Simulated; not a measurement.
# Se_Zn in ZnSe (F-43m), charge −2

One charge state (−2) of a antisite in ZnSe (F-43m), run in a cell of 54 host atoms with 1 Zn taken out and 1 Se put in.

Program: an electronic-structure code. Level of theory: plane-wave PAW DFT, r2SCAN and PBEsol; relaxation and single points of a defect supercell at fixed charge in a uniform background. Results are calculated unless marked as measured.

## (1) Set-up

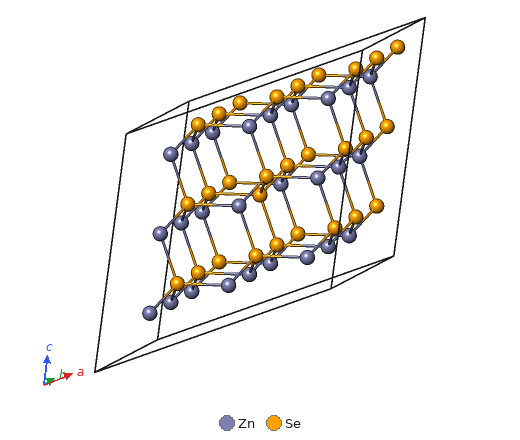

The starting structure, seen slightly off an axis (zinc blue, selenium orange).

The cell holds 54 atoms: 26 Zn and 28 Se. Its edges and angles: a = 12.017 Å, b = 12.017 Å, c = 12.017 Å, α = 60.0°, β = 60.0°, γ = 60.0°. It derives from ZnSe (space group F-43m). Nearest the centre at fractional (0.333, 0.667, 0.667): Se35 at 0.00 Å, Se30 at 2.45 Å, Se34 at 2.45 Å, Se36 at 2.45 Å, Se18 at 2.45 Å, Zn53 at 4.01 Å, Zn51 at 4.01 Å, Zn47 at 4.01 Å. The cell carries charge −2.

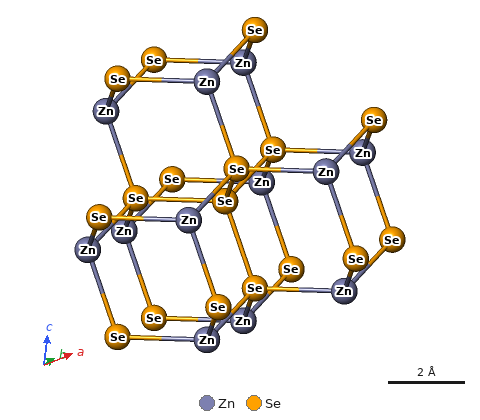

The atoms within 5 Å of the centre.

Structure file:

```xyz
54
Lattice="0.0000 8.4973 8.4973 8.4973 0.0000 8.4973 8.4973 8.4973 0.0000" Properties=species:S:1:pos:R:3 pbc="T T T"
Zn    0.0000    0.0000    0.0000
Se    1.4162    1.4162    1.4162
Zn    2.8324    2.8324    0.0000
Se    4.2487    4.2487    1.4162
Zn    5.6649    5.6649    0.0000
Se    7.0811    7.0811    1.4162
Zn    2.8324    0.0000    2.8324
Se    4.2487    1.4162    4.2487
Zn    5.6649    2.8324    2.8324
Se    7.0811    4.2487    4.2487
Zn    8.4973    5.6649    2.8324
Se    9.9135    7.0811    4.2487
Zn    5.6649    0.0000    5.6649
Se    7.0811    1.4162    7.0811
Zn    8.4973    2.8324    5.6649
Se    9.9135    4.2487    7.0811
Zn   11.3298    5.6649    5.6649
Se   12.7460    7.0811    7.0811
Zn    0.0000    2.8324    2.8324
Se    1.4162    4.2487    4.2487
Zn    2.8324    5.6649    2.8324
Se    4.2487    7.0811    4.2487
Zn    5.6649    8.4973    2.8324
Se    7.0811    9.9135    4.2487
Zn    2.8324    2.8324    5.6649
Se    4.2487    4.2487    7.0811
Zn    5.6649    5.6649    5.6649
Se    7.0811    7.0811    7.0811
Zn    8.4973    8.4973    5.6649
Se    9.9135    9.9135    7.0811
Zn    5.6649    2.8324    8.4973
Se    7.0811    4.2487    9.9135
Zn    8.4973    5.6649    8.4973
Se    9.9135    7.0811    9.9135
Se   11.3298    8.4973    8.4973
Se   12.7460    9.9135    9.9135
Zn    0.0000    5.6649    5.6649
Se    1.4162    7.0811    7.0811
Zn    2.8324    8.4973    5.6649
Se    4.2487    9.9135    7.0811
Zn    5.6649   11.3298    5.6649
Se    7.0811   12.7460    7.0811
Zn    2.8324    5.6649    8.4973
Se    4.2487    7.0811    9.9135
Zn    5.6649    8.4973    8.4973
Se    7.0811    9.9135    9.9135
Zn    8.4973   11.3298    8.4973
Se    9.9135   12.7460    9.9135
Zn    5.6649    5.6649   11.3298
Se    7.0811    7.0811   12.7460
Zn    8.4973    8.4973   11.3298
Se    9.9135    9.9135   12.7460
Zn   11.3298   11.3298   11.3298
Se   12.7460   12.7460   12.7460
```

The host's dielectric constants go in as inputs: 7.48 for the electrons alone, 10.54 with the ions, computed on the host (DFPT, PBEsol, on the r2SCAN cell), and a cell off the functional's own equilibrium shifts the ionic part.

The cell's shortest repeat is 12.0 Å.

## (2) Relaxing the atoms, r2SCAN

Each atom starts 0.05 Å or so off its site in a random direction: a symmetric start keeps its symmetry, and would miss off-centre moves and Jahn–Teller distortions. Forces are taken at one point at (¼, ¼, ¼). The cell holds 2 electrons more than the neutral one, with a uniform background that keeps it neutral on the whole.

Input file qm2.relax/input.yaml:

```yaml
crystal:
  lattice:
    - [0.0, 2.8324425, 2.8324425]
    - [2.8324425, 0.0, 2.8324425]
    - [2.8324425, 2.8324425, 0.0]
  atoms:
    - { symbol: Zn, position: [0.0, 0.0, 0.0] }
    - { symbol: Se, position: [0.25, 0.25, 0.25] }
  supercell: [3, 3, 3]
  defects: [{ substitution: { at: 34, symbol: Se } }]
total_charge: -2
basis:
  ecutwfc: 500
  xc_grid: 2
hamiltonian:
  xc: r2scan
  pseudopotentials: { kind: paw, paw: { folder: soft_1 } }
kpoints:
  mp_grid: { grid: [1, 1, 1], shift: [0.25, 0.25, 0.25] }
scf:
  occupations: { method: fixed }
  max_iter: 80
output:
  forces: true
  charged_corrections: { epsilon: 7.48, static_epsilon: 10.54 }
relax:
  f_tol: 0.02
  max_steps: 80
  random_displacement: { amplitude: 0.05, seed: 5044 }
checkpoint:
  write: "../qm2.relax.run"
  compress: false
  write_wavefunctions: true
  write_every: 100000
```

Command:

```sh
> dft run input.yaml --threads 32 --pin off --max-ram 56524MiB --backend cuda --events-out ev --progress --plain --runs-dir out --max-vram 78GiB
```

Numbers of over 12 decimals in the logs are rounded to 6 here.

What it wrote:

```text
[... repeated set-up lines and file paths are left out, and long positions are rounded to six places ...]
Engine: dft, aarch64-unknown-linux-gnu
Pseudopotentials: kind: paw
Pseudopotential: Zn, paw, valence charge 12, recommended cutoff 500 eV (meta_gga), soft_1/Zn.paw
Pseudopotential: Se, paw, valence charge 16, recommended cutoff 500 eV (meta_gga), soft_1/Se.paw
Functional definition: r2SCAN
  parameter k0 = 0.174
  parameter k1 = 0.065
  parameter a1 = 4.9479
  exchange = r2scan_x(k0 = k0, k1 = k1, a1 = a1)
  correlation = r2scan_c
[...]
Crystal: 54 atoms, lattice volume = 1227.092 Å³
Basis set: ecut = 500 eV, 30923 PW (Γ), exchange–correlation on 180×180×180 points (8 copies of the dense FFT grid, shifted against one another)
Bands: 458, of which v1, the nominal top of the filled ones, is band 381 counted from 1 (380 counted from 0)
Symmetry: 1 space group operations
k-points: 1
Non-local potential: Zn, projectors of the file, l = 0: 2, l = 1: 2, l = 2: 3, l = 3: 1
Non-local potential: Se, projectors of the file, l = 0: 2, l = 1: 2, l = 2: 3, l = 3: 1
PAW form: soft (Blöchl's): semilocal exchange-correlation on the pseudo side does not see the compensation charge
PAW frozen core: Zn, regenerated for the run's functional (the file was generated under x = pbe(κ = 0.804, μ = 0.219515), c = pbe(β = 0.066725))
PAW frozen core: Se, regenerated for the run's functional (the file was generated under x = pbe(κ = 0.804, μ = 0.219515), c = pbe(β = 0.066725))
PAW one-centre angular grid: Zn, 590 points (default); XC on 160 Gauss nodes
PAW one-centre angular grid: Se, 590 points (default); XC on 160 Gauss nodes
Initial density: superposition of atomic densities (chi_scale 0.1, normalization cell, long waves kept (reshape's long-wave potential 0.37 eV rms))
Initial wavefunctions: pseudopotential atomic-orbital guess
[...]
Functional: x = r2scan, c = r2scan; τ floored in thin density (d = 2e-4 eV/Å³)
SCF iter   1: F=—  HF=-239887.916317 eV  |F-HF|=—  |Δ(HF+E_count)|=         —  Δρ=6.84e-2  dr2=7.30e1  dr2_τ=2.47e-1  ethr=3.10e-3  ⟨swp⟩=4.0  Hψ=1525  notcnv=0  defer=71
preconditioner: auto → Resta (q_TF=auto, 2.520 Å⁻¹)  ε∞=4.4  [insulator: Δε(μ)=0.255 eV  Ē_g=12.641 eV  n_scr=330 (ndim 8)  ℏωp=23.3 eV  f_vac=0.057  ε∞_Penn≈4.4]
SCF iter   2: F=—  HF=-239876.298790 eV  |F-HF|=—  |Δ(HF+E_count)|=    1.16e1  Δρ=2.35e-2  dr2=7.77e0  dr2_τ=3.04e-1  ethr=3.10e-3  ⟨swp⟩=4.0  Hψ=898  notcnv=0  defer=75
[...]
SCF iter  15: F=-239874.563325 eV  HF=-239874.563332 eV  |F-HF|=6.93e-6  |Δ(HF+E_count)|=   1.52e-5  Δρ=1.75e-5  dr2=8.88e-6  dr2_τ=9.59e-8  ethr=1.31e-9  ⟨swp⟩=3.0  Hψ=1532  notcnv=0
SCF 1 converged in 15 iterations: F = -239874.563325 eV  dr2 = 8.88e-6
  greatest PAW one-centre occupation: 1.000 electrons in one spin orbital (limit 2), on the Se atom at site 34 (counted from 0), in its partial waves of l = 2
relax step   1: F+E_penalty+E_count = -239874.56332494 eV  Δ(F+E_penalty+E_count) = +0.000e0 eV  max|allowed force component| = 4.698e0 eV/Å  Δτ_max = 0.0000 Å  (15 SCF iters, dr2 threshold 1.00e-5 eV, accepted)
[... the SCF cycles and remarks between the steps are left out from here to the last step ...]
relax step   2: F+E_penalty+E_count = -239876.67431196 eV  Δ(F+E_penalty+E_count) = -2.111e0 eV  max|allowed force component| = 3.627e0 eV/Å  Δτ_max = 0.1947 Å  (8 SCF iters, dr2 threshold 1.00e-4 eV, accepted)
relax step   3: F+E_penalty+E_count = -239877.96104873 eV  Δ(F+E_penalty+E_count) = -1.287e0 eV  max|allowed force component| = 2.681e0 eV/Å  Δτ_max = 0.1971 Å  (9 SCF iters, dr2 threshold 1.00e-4 eV, accepted)
relax step   4: F+E_penalty+E_count = -239878.72824405 eV  Δ(F+E_penalty+E_count) = -7.672e-1 eV  max|allowed force component| = 1.950e0 eV/Å  Δτ_max = 0.1908 Å  (7 SCF iters, dr2 threshold 1.00e-4 eV, accepted)
relax step   5: F+E_penalty+E_count = -239879.22419313 eV  Δ(F+E_penalty+E_count) = -4.959e-1 eV  max|allowed force component| = 1.301e0 eV/Å  Δτ_max = 0.1941 Å  (7 SCF iters, dr2 threshold 1.00e-4 eV, accepted)
relax step   6: F+E_penalty+E_count = -239879.58041865 eV  Δ(F+E_penalty+E_count) = -3.562e-1 eV  max|allowed force component| = 7.483e-1 eV/Å  Δτ_max = 0.1950 Å  (7 SCF iters, dr2 threshold 1.00e-4 eV, accepted)
relax step   7: F+E_penalty+E_count = -239879.89091910 eV  Δ(F+E_penalty+E_count) = -3.105e-1 eV  max|allowed force component| = 3.079e-1 eV/Å  Δτ_max = 0.2000 Å  (7 SCF iters, dr2 threshold 1.00e-4 eV, accepted)
relax step   8: F+E_penalty+E_count = -239880.07394014 eV  Δ(F+E_penalty+E_count) = -1.830e-1 eV  max|allowed force component| = 2.511e-1 eV/Å  Δτ_max = 0.2000 Å  (8 SCF iters, dr2 threshold 1.60e-5 eV, accepted)
relax step   9: F+E_penalty+E_count = -239880.15258859 eV  Δ(F+E_penalty+E_count) = -7.865e-2 eV  max|allowed force component| = 1.614e-1 eV/Å  Δτ_max = 0.2000 Å  (8 SCF iters, dr2 threshold 1.07e-5 eV, accepted)
relax step  10: F+E_penalty+E_count = -239880.24762747 eV  Δ(F+E_penalty+E_count) = -9.504e-2 eV  max|allowed force component| = 2.066e-1 eV/Å  Δτ_max = 0.1953 Å  (8 SCF iters, dr2 threshold 1.08e-5 eV, accepted)
relax step  11: F+E_penalty+E_count = -239880.29704806 eV  Δ(F+E_penalty+E_count) = -4.942e-2 eV  max|allowed force component| = 3.868e-1 eV/Å  Δτ_max = 0.1953 Å  (7 SCF iters, dr2 threshold 1.76e-5 eV, accepted)
relax step  12: F+E_penalty+E_count = -239880.33784313 eV  Δ(F+E_penalty+E_count) = -4.080e-2 eV  max|allowed force component| = 7.931e-2 eV/Å  Δτ_max = 0.0908 Å  (6 SCF iters, dr2 threshold 1.00e-4 eV, accepted)
relax step  13: F+E_penalty+E_count = -239880.33899294 eV  Δ(F+E_penalty+E_count) = -1.150e-3 eV  max|allowed force component| = 9.244e-2 eV/Å  Δτ_max = 0.0552 Å  (8 SCF iters, accepted)
relax step  14: F+E_penalty+E_count = -239880.34197723 eV  Δ(F+E_penalty+E_count) = -2.984e-3 eV  max|allowed force component| = 2.557e-2 eV/Å  Δτ_max = 0.0276 Å  (7 SCF iters, dr2 threshold 5.34e-7 eV, accepted)
relax step  15: F+E_penalty+E_count = -239880.34206480 eV  Δ(F+E_penalty+E_count) = -8.757e-5 eV  max|allowed force component| = 2.130e-2 eV/Å  Δτ_max = 0.0116 Å  (8 SCF iters, accepted)
[...]
relax step  16: F+E_penalty+E_count = -239880.34235164 eV  Δ(F+E_penalty+E_count) = -2.868e-4 eV  max|allowed force component| = 6.468e-3 eV/Å  Δτ_max = 0.0073 Å  (7 SCF iters, accepted)
[...]
SCF converged after 2 iterations
[...]
--- Relaxed structure (16 steps of the walk, 16 accepted, 0 SCFs on fresh bases) ---
  F+E_penalty+E_count = -239880.34235164 eV   max|allowed force component| = 6.468e-3 eV/Å
  atoms:
    - { symbol: Zn, position: [-0.001727, 0.006639, -0.002790] }
    - { symbol: Se, position: [0.083330, 0.088385, 0.081131] }
    [... 15 atoms left out ...]
    - { symbol: Se, position: [0.093841, 0.750869, 0.746217] }
    [... 10 atoms left out ...]
    - { symbol: Zn, position: [0.334494, 0.358511, 0.659246] }
    - { symbol: Se, position: [0.429562, 0.303548, 0.835777] }
    [... 2 atoms left out ...]
    - { symbol: Zn, position: [0.337868, 0.671455, 0.324683] }
    - { symbol: Se, position: [0.420805, 0.747626, 0.411210] }
    - { symbol: Se, position: [0.416327, 0.526658, 0.641068] }
    - { symbol: Se, position: [0.407372, 0.750525, 0.743068] }
    [... 10 atoms left out ...]
    - { symbol: Zn, position: [0.646809, 0.359019, 0.659959] }
    [... 3 atoms left out ...]
    - { symbol: Zn, position: [0.666822, 0.671942, 0.325015] }
    [... 1 atom left out ...]
    - { symbol: Zn, position: [0.650646, 0.678515, 0.670360] }
    [... 1 atom left out ...]
```

Elapsed: 15 s, on 1 × NVIDIA GB200 with 32 threads of Arm Neoverse V2, shared host; peak memory 2.2 GiB; 44 s of CPU time.

The steps of the relaxation:

```tsv
step	energy less that of the first step (eV)	largest force component (eV/Å)
1	0.0000	4.6985
2	-2.1110	3.6272
3	-3.3977	2.6812
4	-4.1649	1.9497
5	-4.6609	1.3006
6	-5.0171	0.7483
7	-5.3276	0.3079
8	-5.5106	0.2511
9	-5.5893	0.1614
10	-5.6843	0.2066
11	-5.7337	0.3868
12	-5.7745	0.0793
13	-5.7757	0.0924
14	-5.7787	0.0256
15	-5.7787	0.0213
16	-5.7790	0.0065
```

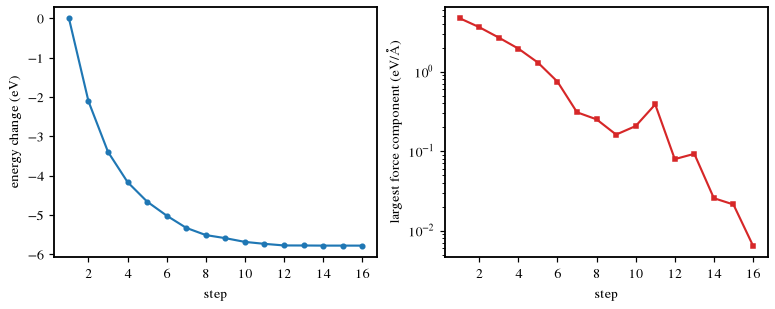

Energy and largest force along the relaxation.

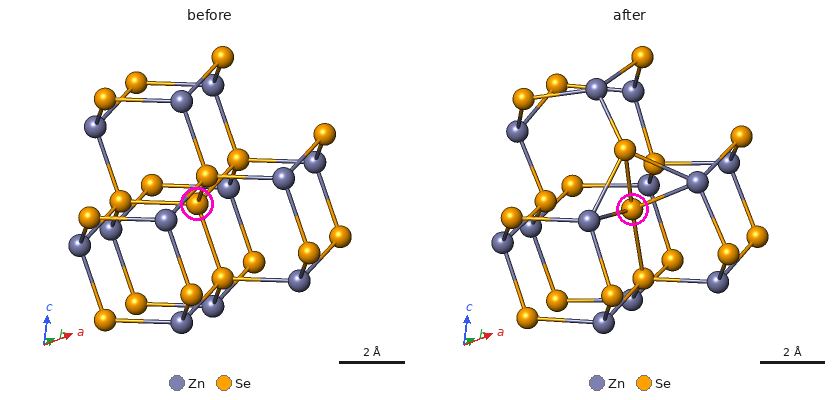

Before and after: the atoms that start within 5 Å of the centre. Se35, which moves most, is ringed if it is among them.

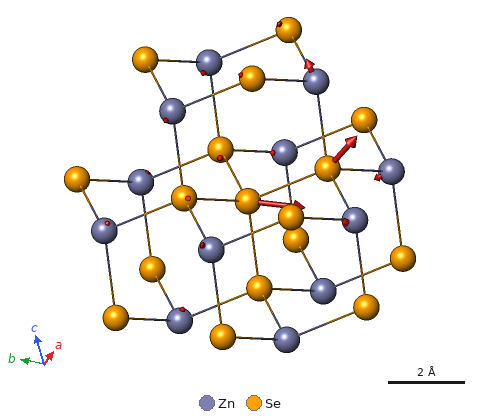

Displacements in the relaxation from the typed sites near the centre, scaled, the mean shift taken out; the longest in the cell stands for 1.57 Å.

The atoms that moved most (Å, from the sites as typed, ahead of the random displacement, the mean shift of all atoms taken out):

```tsv
atom	dx	dy	dz	length
Se35	-1.411	0.490	-0.484	1.570
Se30	-0.237	0.840	-0.851	1.219
Zn25	0.378	0.216	-0.202	0.480
Zn47	0.157	-0.224	0.050	0.278
Zn29	0.147	-0.051	0.224	0.273
Se20	0.051	0.126	-0.137	0.193
Zn31	-0.005	-0.127	0.119	0.175
Zn53	0.128	-0.103	-0.035	0.168
```

The largest force component ends at 0.0065 eV/Å, within the tolerance of 0.02 eV/Å. The energy fell by 5.78 eV, counted from the randomly displaced start.

Neighbours of Se35 at the end:

```tsv
atom	distance (Å)
Se30	2.522
Zn47	2.524
Zn29	2.536
Se34	2.710
Se36	3.410
Se18	3.456
Se46	3.594
Se28	3.608
```

Among the bonds that opened: Se18–Se35 2.45 to 3.46 Å; Se36–Se35 2.45 to 3.41 Å.

(Continued in part 2 of 2.)

[Logs are printed without paths, hosts, clocks, repeated set-up lines and the standing remarks that a program may print on its own settings, such as how far it seeks lower states.]

[Hosts, paths, dates, database ids (printed as entryN), source tags and the programs' standing remarks are cut or masked in the printed files.]

[A defect's name tells the site on which it was built; relaxed atoms can leave that site.]

[For some hosts the program warned that the k-mesh of the response run may be too coarse for force constants and the static dielectric constant; such warnings are not shown here.]
